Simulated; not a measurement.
# CH4Cl3HfN: molecular dynamics (part 1 of 3)

- system: CH4Cl3HfN
- method: RKS BLYP/def2-SVP

The geometry comes from this level: PBE0-D4/def2-TZVP.

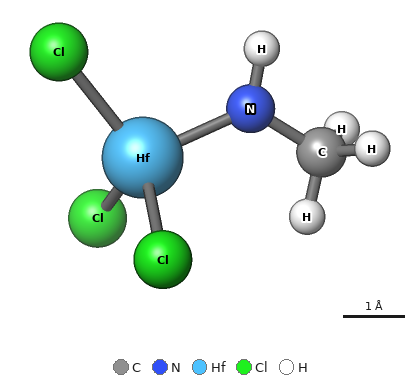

The starting structure (ball-and-stick view, seen at a tilt). Sticks mark near contacts.

Summary:

| quantity | value |
| --- | --- |
| outcome | finished |
| mean temperature over the second half | 212 K |
| trajectory | 50 steps, 50 fs |
| ensemble | nvt_nose_hoover |
| temperature in the input | 300 K |
| time step | 1 fs |
| potential energy (last step) | −41458.6264 eV |
| SCF solution under orbital rotations (last step) | stable |
| largest force (length of the vector) (last step) | 2.243 eV/Å |
| dipole moment (last step) | 3.84 D |
| hardware | 4 threads of Intel Xeon @ 2.50GHz, 15 GiB of memory available, shared host |
| wall time | 1.9 min (CPU time 7 min) |
| peak memory | 0.65 GiB |

Notes:

So short a trajectory is not equilibrated.

Input:
```yaml
crystal:
  periodic: [false, false, false]
  atoms:
    - {symbol: C, position_ang: [0.279250, -1.215122, 0.913818]}
    - {symbol: N, position_ang: [0.659298, -0.294639, -0.143213]}
    - {symbol: Hf, position_ang: [-0.445020, 1.215627, -0.812167]}
    - {symbol: Cl, position_ang: [-2.474048, 0.307167, -1.559837]}
    - {symbol: Cl, position_ang: [0.792253, 2.249906, -2.504888]}
    - {symbol: Cl, position_ang: [-0.876950, 2.617165, 1.018330]}
    - {symbol: H, position_ang: [0.229200, -2.247379, 0.553483]}
    - {symbol: H, position_ang: [-0.712384, -0.959761, 1.298303]}
    - {symbol: H, position_ang: [0.973688, -1.170842, 1.758690]}
    - {symbol: H, position_ang: [1.574703, -0.502131, -0.522509]}
basis:
  gaussian: {orbitals: def2-SVP}
hamiltonian: {xc: {name: BLYP}}
md: {timestep: 1 fs, n_steps: 50, ensemble: nvt_nose_hoover, temperature: 300, initial_velocities: maxwell_boltzmann, seed: 658}
```

Launched with:
```bash
dft run in.yaml --threads 4 --pin off --events-out ev --progress --plain --max-ram 11315MiB
```

Log:
```
Functional definition: BLYP
  name "BLYP"
  cite "Becke, Phys. Rev. A 38, 3098 (1988) doi:10.1103/PhysRevA.38.3098"
  cite "Lee, Yang & Parr, Phys. Rev. B 37, 785 (1988) doi:10.1103/PhysRevB.37.785"
  parameter beta = 0.0042
  parameter a = 0.04918
  parameter b = 0.132
  parameter c = 0.2533
  parameter d = 0.349
  exchange = b88_x(beta = beta)
  correlation = lyp_c(a = a, b = b, c = c, d = d)
1461 factors; their error is unknown
mean field evaluation 1: about -41447.1056 eV, gradient 7.1e1 eV
mean field evaluation 2: about -41345.6781 eV, gradient 2.0e2 eV
mean field evaluation 4: about -41457.5455 eV, gradient 2.2e1 eV
mean field evaluation 8: about -41458.8484 eV, gradient 1.5e-1 eV
mean field evaluation 16: about -41458.7337 eV, gradient 2.3e-3 eV
mean field -41458.73371519 eV, -1523.5803622942 hartree, gradient 2.7e-5 eV, S^2 0.000000; 0 other end points of the search recorded, 0 dependent functions left out
the calculation of the forces begins
reference -41458.73416823 eV, -1523.5803789431 hartree; 40, 40 occupied and 94, 94 virtual orbitals, 1461 factors
md step     0: t =     0.00 fs  T =   300.0 K  F+E_penalty+E_count = -41458.73371519 eV  E_kin = 0.310224 eV  conserved = -41458.42349119 eV  (30 SCF iters)
these checks for a lower state are left out or cut short: starts, cluster_reference, orbital_swaps, neighbouring_geometries, increment
1461 factors; their error is unknown
mean field -41458.69545428 eV, -1523.5789562318 hartree, gradient 2.4e-5 eV, S^2 0.000000; 0 other end points of the search recorded, 0 dependent functions left out
the calculation of the forces begins
reference -41458.69590708 eV, -1523.5789728716 hartree; 40, 40 occupied and 94, 94 virtual orbitals, 1461 factors
md step     1: t =     1.00 fs  T =   266.9 K  F+E_penalty+E_count = -41458.69545428 eV  E_kin = 0.276014 eV  conserved = -41458.41944130 eV  (31 SCF iters)
[... from here on the SCF iterations and repeated set-up lines of each step are left out, up to the last step ...]
md step     2: t =     2.00 fs  T =   243.3 K  F+E_penalty+E_count = -41458.66889367 eV  E_kin = 0.251575 eV  conserved = -41458.41732607 eV  (31 SCF iters)
md step     3: t =     3.00 fs  T =   254.6 K  F+E_penalty+E_count = -41458.68375053 eV  E_kin = 0.263318 eV  conserved = -41458.42045508 eV  (32 SCF iters)
md step     4: t =     4.00 fs  T =   265.9 K  F+E_penalty+E_count = -41458.69744626 eV  E_kin = 0.274932 eV  conserved = -41458.42256058 eV  (33 SCF iters)
md step     5: t =     5.00 fs  T =   247.6 K  F+E_penalty+E_count = -41458.67691658 eV  E_kin = 0.255988 eV  conserved = -41458.42100478 eV  (32 SCF iters)
md step     6: t =     6.00 fs  T =   215.4 K  F+E_penalty+E_count = -41458.64132884 eV  E_kin = 0.222750 eV  conserved = -41458.41869100 eV  (31 SCF iters)
md step     7: t =     7.00 fs  T =   200.1 K  F+E_penalty+E_count = -41458.62464909 eV  E_kin = 0.206869 eV  conserved = -41458.41793662 eV  (32 SCF iters)
md step     8: t =     8.00 fs  T =   213.0 K  F+E_penalty+E_count = -41458.63899344 eV  E_kin = 0.220207 eV  conserved = -41458.41900033 eV  (33 SCF iters)
md step     9: t =     9.00 fs  T =   240.0 K  F+E_penalty+E_count = -41458.66869459 eV  E_kin = 0.248143 eV  conserved = -41458.42084233 eV  (33 SCF iters)
md step    10: t =    10.00 fs  T =   257.7 K  F+E_penalty+E_count = -41458.68749726 eV  E_kin = 0.266446 eV  conserved = -41458.42143709 eV  (33 SCF iters)
md step    11: t =    11.00 fs  T =   258.8 K  F+E_penalty+E_count = -41458.68772694 eV  E_kin = 0.267655 eV  conserved = -41458.42056431 eV  (32 SCF iters)
md step    12: t =    12.00 fs  T =   253.2 K  F+E_penalty+E_count = -41458.68157979 eV  E_kin = 0.261855 eV  conserved = -41458.42032992 eV  (32 SCF iters)
md step    13: t =    13.00 fs  T =   246.2 K  F+E_penalty+E_count = -41458.67409973 eV  E_kin = 0.254587 eV  conserved = -41458.42023616 eV  (32 SCF iters)
md step    14: t =    14.00 fs  T =   238.1 K  F+E_penalty+E_count = -41458.66564660 eV  E_kin = 0.246255 eV  conserved = -41458.42023943 eV  (33 SCF iters)
md step    15: t =    15.00 fs  T =   227.4 K  F+E_penalty+E_count = -41458.65469292 eV  E_kin = 0.235180 eV  conserved = -41458.42048982 eV  (33 SCF iters)
md step    16: t =    16.00 fs  T =   211.5 K  F+E_penalty+E_count = -41458.63768975 eV  E_kin = 0.218672 eV  conserved = -41458.42012768 eV  (33 SCF iters)
md step    17: t =    17.00 fs  T =   193.3 K  F+E_penalty+E_count = -41458.61843267 eV  E_kin = 0.199863 eV  conserved = -41458.41981509 eV  (34 SCF iters)
md step    18: t =    18.00 fs  T =   175.7 K  F+E_penalty+E_count = -41458.60035170 eV  E_kin = 0.181637 eV  conserved = -41458.42009754 eV  (52 SCF iters)
md step    19: t =    19.00 fs  T =   157.3 K  F+E_penalty+E_count = -41458.58087749 eV  E_kin = 0.162710 eV  conserved = -41458.41968835 eV  (34 SCF iters)
md step    20: t =    20.00 fs  T =   147.2 K  F+E_penalty+E_count = -41458.56867322 eV  E_kin = 0.152189 eV  conserved = -41458.41814618 eV  (33 SCF iters)
md step    21: t =    21.00 fs  T =   162.1 K  F+E_penalty+E_count = -41458.58479744 eV  E_kin = 0.167634 eV  conserved = -41458.41898647 eV  (32 SCF iters)
md step    22: t =    22.00 fs  T =   188.8 K  F+E_penalty+E_count = -41458.61567686 eV  E_kin = 0.195268 eV  conserved = -41458.42243025 eV  (33 SCF iters)
md step    23: t =    23.00 fs  T =   188.5 K  F+E_penalty+E_count = -41458.61503200 eV  E_kin = 0.194949 eV  conserved = -41458.42233344 eV  (33 SCF iters)
md step    24: t =    24.00 fs  T =   162.8 K  F+E_penalty+E_count = -41458.58455338 eV  E_kin = 0.168390 eV  conserved = -41458.41864128 eV  (34 SCF iters)
md step    25: t =    25.00 fs  T =   155.3 K  F+E_penalty+E_count = -41458.57532059 eV  E_kin = 0.160560 eV  conserved = -41458.41746024 eV  (34 SCF iters)
md step    26: t =    26.00 fs  T =   182.4 K  F+E_penalty+E_count = -41458.60540170 eV  E_kin = 0.188585 eV  conserved = -41458.41976820 eV  (34 SCF iters)
md step    27: t =    27.00 fs  T =   215.7 K  F+E_penalty+E_count = -41458.64173137 eV  E_kin = 0.223046 eV  conserved = -41458.42195142 eV  (34 SCF iters)
md step    28: t =    28.00 fs  T =   222.9 K  F+E_penalty+E_count = -41458.64914717 eV  E_kin = 0.230460 eV  conserved = -41458.42231253 eV  (33 SCF iters)
md step    29: t =    29.00 fs  T =   198.8 K  F+E_penalty+E_count = -41458.62182302 eV  E_kin = 0.205611 eV  conserved = -41458.42019577 eV  (33 SCF iters)
md step    30: t =    30.00 fs  T =   174.8 K  F+E_penalty+E_count = -41458.59336904 eV  E_kin = 0.180756 eV  conserved = -41458.41692848 eV  (33 SCF iters)
md step    31: t =    31.00 fs  T =   190.9 K  F+E_penalty+E_count = -41458.61030119 eV  E_kin = 0.197390 eV  conserved = -41458.41756796 eV  (33 SCF iters)
md step    32: t =    32.00 fs  T =   237.5 K  F+E_penalty+E_count = -41458.66246096 eV  E_kin = 0.245614 eV  conserved = -41458.42192013 eV  (34 SCF iters)
md step    33: t =    33.00 fs  T =   260.5 K  F+E_penalty+E_count = -41458.68757737 eV  E_kin = 0.269374 eV  conserved = -41458.42377316 eV  (33 SCF iters)
md step    34: t =    34.00 fs  T =   235.0 K  F+E_penalty+E_count = -41458.65794373 eV  E_kin = 0.242981 eV  conserved = -41458.42103589 eV  (33 SCF iters)
md step    35: t =    35.00 fs  T =   196.9 K  F+E_penalty+E_count = -41458.61412576 eV  E_kin = 0.203581 eV  conserved = -41458.41706833 eV  (33 SCF iters)
md step    36: t =    36.00 fs  T =   197.2 K  F+E_penalty+E_count = -41458.61402441 eV  E_kin = 0.203921 eV  conserved = -41458.41705280 eV  (34 SCF iters)
md step    37: t =    37.00 fs  T =   236.0 K  F+E_penalty+E_count = -41458.65767588 eV  E_kin = 0.243991 eV  conserved = -41458.42111799 eV  (34 SCF iters)
md step    38: t =    38.00 fs  T =   261.4 K  F+E_penalty+E_count = -41458.68605597 eV  E_kin = 0.270306 eV  conserved = -41458.42375243 eV  (33 SCF iters)
md step    39: t =    39.00 fs  T =   238.8 K  F+E_penalty+E_count = -41458.65989349 eV  E_kin = 0.246901 eV  conserved = -41458.42157755 eV  (33 SCF iters)
md step    40: t =    40.00 fs  T =   195.0 K  F+E_penalty+E_count = -41458.61009976 eV  E_kin = 0.201682 eV  conserved = -41458.41751874 eV  (34 SCF iters)
md step    41: t =    41.00 fs  T =   180.8 K  F+E_penalty+E_count = -41458.59456693 eV  E_kin = 0.186954 eV  conserved = -41458.41717551 eV  (32 SCF iters)
md step    42: t =    42.00 fs  T =   203.5 K  F+E_penalty+E_count = -41458.62015627 eV  E_kin = 0.210445 eV  conserved = -41458.41976340 eV  (33 SCF iters)
md step    43: t =    43.00 fs  T =   230.4 K  F+E_penalty+E_count = -41458.64924194 eV  E_kin = 0.238294 eV  conserved = -41458.42157040 eV  (33 SCF iters)
md step    44: t =    44.00 fs  T =   234.1 K  F+E_penalty+E_count = -41458.65260323 eV  E_kin = 0.242095 eV  conserved = -41458.42175410 eV  (33 SCF iters)
md step    45: t =    45.00 fs  T =   212.6 K  F+E_penalty+E_count = -41458.62818259 eV  E_kin = 0.219840 eV  conserved = -41458.42020103 eV  (32 SCF iters)
md step    46: t =    46.00 fs  T =   190.0 K  F+E_penalty+E_count = -41458.60191158 eV  E_kin = 0.196521 eV  conserved = -41458.41781579 eV  (32 SCF iters)
md step    47: t =    47.00 fs  T =   196.5 K  F+E_penalty+E_count = -41458.60838682 eV  E_kin = 0.203155 eV  conserved = -41458.41821774 eV  (33 SCF iters)
md step    48: t =    48.00 fs  T =   224.8 K  F+E_penalty+E_count = -41458.64053183 eV  E_kin = 0.232488 eV  conserved = -41458.42165827 eV  (32 SCF iters)
md step    49: t =    49.00 fs  T =   234.6 K  F+E_penalty+E_count = -41458.65067872 eV  E_kin = 0.242597 eV  conserved = -41458.42239733 eV  (32 SCF iters)
these checks for a lower state are left out or cut short: starts, cluster_reference, orbital_swaps, neighbouring_geometries, increment
1461 factors; their error is unknown
mean field -41458.62599051 eV, -1523.5764034851 hartree, gradient 2.6e-5 eV, S^2 0.000000; 0 other end points of the search recorded, 0 dependent functions left out
the calculation of the forces begins
reference -41458.62644684 eV, -1523.5764202551 hartree; 40, 40 occupied and 94, 94 virtual orbitals, 1461 factors
1461 factors; their error is unknown
mean field evaluation 416: about -41458.6259 eV, gradient 1.4e-1 eV
mean field -41458.62599051 eV, -1523.5764034851 hartree, gradient 2.6e-5 eV, S^2 0.000000; 1 other end points of the search recorded, 0 dependent functions left out
the calculation of the forces begins
reference -41458.62644684 eV, -1523.5764202551 hartree; 40, 40 occupied and 94, 94 virtual orbitals, 1461 factors
md step    50: t =    50.00 fs  T =   213.6 K  F+E_penalty+E_count = -41458.62599051 eV  E_kin = 0.220918 eV  conserved = -41458.42008496 eV  (51 SCF iters)
```

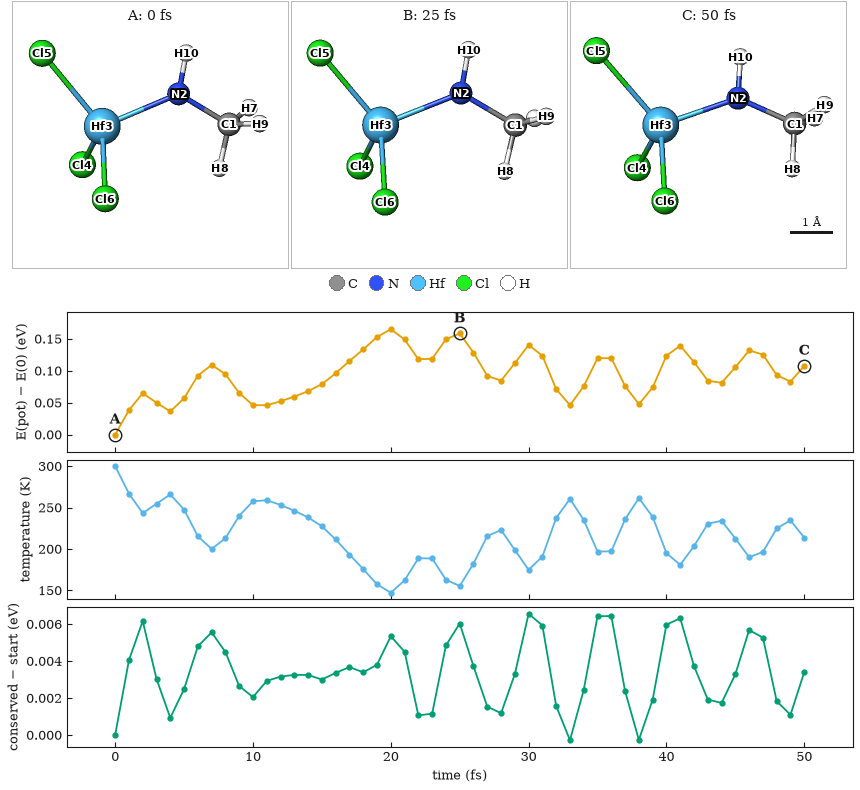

Frames of the molecular dynamics (ball-and-stick, seen at a tilt) above the curves, on which the letters mark them. The trajectory kept here has 51 frames over 50 fs. The temperature starts at 300 K, ranges from 147 to 300 K and averages 212 K over the second half. The potential energy ends 0.108 eV above its first value. The conserved quantity stays within 0.0068 eV. After an unweighted best fit of the last frame on the first, the root-mean-square displacement is 0.28 Å, and H8 has moved furthest (0.48 Å).

```
Total energy: -41458.62644684 eV, -1523.5764202551 hartree
Atom 0 at     0.441198    -1.207268     1.113271 Å, force     0.590944    -0.168493     0.042925 eV/Å
Atom 1 at     0.566232    -0.308128    -0.065025 Å, force    -0.359006    -1.088312     1.431710 eV/Å
Atom 2 at    -0.432573     1.193403    -0.827185 Å, force    -1.238213     1.790458    -0.538975 eV/Å
Atom 3 at    -2.582588     0.360268    -1.591434 Å, force     0.568178     0.145203     0.131424 eV/Å
Atom 4 at     0.847369     2.336615    -2.567634 Å, force    -0.323859    -0.505909     0.538130 eV/Å
Atom 5 at    -0.917864     2.594875     1.073621 Å, force     0.123603    -0.289237    -0.405751 eV/Å
Atom 6 at     0.125973    -2.262519     0.854890 Å, force     0.023393     0.638959    -0.021757 eV/Å
Atom 7 at    -0.276749    -0.772864     1.829811 Å, force    -0.157902    -0.060294     0.031857 eV/Å
Atom 8 at     1.426562    -1.292402     1.659598 Å, force    -0.427177     0.084825    -0.279667 eV/Å
Atom 9 at     1.266630    -0.656311    -0.686810 Å, force     1.200040    -0.547200    -0.929895 eV/Å
Dipole moment:     0.446974    -0.616104     0.244020 e Å
```

Trajectory as extended XYZ (Å, eV, eV/Å), 44 of the 51 frames kept, from step=0 to step=50:
```
10
Properties=species:S:1:pos:R:3:forces:R:3 step=0 time_fs=0.0 energy=-41458.73372 temperature=300.0
C     0.2792   -1.2151    0.9138    0.0270   0.0229  -0.0346
N     0.6593   -0.2946   -0.1432   -0.0632  -0.0307   0.0661
Hf   -0.4450    1.2156   -0.8122   -0.1252   0.2904  -0.1817
Cl   -2.4740    0.3072   -1.5598   -0.5543  -0.2575  -0.2074
Cl    0.7923    2.2499   -2.5049    0.3359   0.2614  -0.4420
Cl   -0.8770    2.6172    1.0183   -0.1114   0.3827   0.5069
H     0.2292   -2.2474    0.5535   -0.0309  -0.5822  -0.1315
H    -0.7124   -0.9598    1.2983   -0.4846   0.0834   0.2248
H     0.9737   -1.1708    1.7587    0.3482  -0.0323   0.4825
H     1.5747   -0.5021   -0.5225    0.6586  -0.1381  -0.2830
10
Properties=species:S:1:pos:R:3:forces:R:3 step=1 time_fs=1.0 energy=-41458.69545 temperature=266.9
C     0.2822   -1.2135    0.9173   -0.4554   0.6002   0.4688
N     0.6627   -0.3038   -0.1401   -0.9394   0.5180   0.1975
Hf   -0.4449    1.2156   -0.8141   -0.0421   0.1389   0.0326
Cl   -2.4742    0.3092   -1.5594   -0.5639  -0.2582  -0.2165
Cl    0.7910    2.2500   -2.5029    0.3622   0.2803  -0.4776
Cl   -0.8784    2.6183    1.0220   -0.0939   0.3317   0.4292
H     0.2391   -2.2259    0.5656   -0.1729  -1.3330  -0.4083
H    -0.7189   -0.9558    1.3281    0.0530  -0.0296  -0.0455
H     0.9823   -1.1914    1.7540    0.4392   0.0813   0.5971
H     1.5653   -0.4994   -0.5098    1.4131  -0.3295  -0.5772
10
Properties=species:S:1:pos:R:3:forces:R:3 step=2 time_fs=2.0 energy=-41458.66889 temperature=243.3
C     0.2849   -1.2114    0.9211   -0.7084   0.7444   0.9679
N     0.6655   -0.3126   -0.1368   -1.1451   0.8804   0.0750
Hf   -0.4448    1.2155   -0.8161    0.0329   0.0046   0.2327
Cl   -2.4746    0.3111   -1.5590   -0.5708  -0.2580  -0.2241
Cl    0.7899    2.2501   -2.5011    0.3871   0.2999  -0.5128
Cl   -0.8799    2.6196    1.0257   -0.0764   0.2803   0.3513
H     0.2473   -2.2172    0.5738   -0.2870  -1.6414  -0.5189
H    -0.7250   -0.9521    1.3575    0.5081  -0.1226  -0.2984
H     0.9951   -1.2112    1.7550    0.3666   0.1765   0.5184
H     1.5695   -0.4997   -0.5025    1.4929  -0.3640  -0.5910
```
